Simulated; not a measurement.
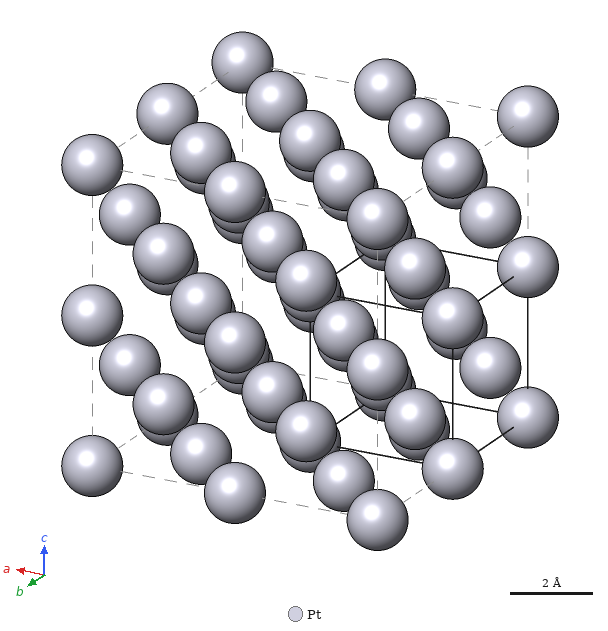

Spheres-only representation of a periodic structure, projected from a general direction. The conventional unit cell (solid box) is repeated to 2×2×2 cells. Cell: a = 3.940 Å, b = 3.940 Å, c = 3.940 Å, α = 90.00°, β = 90.00°, γ = 90.00°.

Describe this structure.

- The element is platinum.
- The lattice is face-centred cubic and the space group Fm-3m (No. 225).
- The prototype is face-centred cubic (Cu type).
- The cell holds four atoms.
- Each Pt has twelve Pt in a cuboctahedral arrangement at about 2.8 Å.

The cell started as a structure based on an entry of the Materials Project. Relaxation method: unnamed code, DFT r2SCAN, scalar-relativistic, plane waves, PAW.

Time and hardware: a run of the r2SCAN cell relaxation behind this needed 5.7 s (wall time) on 8 threads of Intel Xeon at 2.7 GHz, with a peak memory of 0.46 GiB. The host was shared, so the time is rough. The program was a development build.
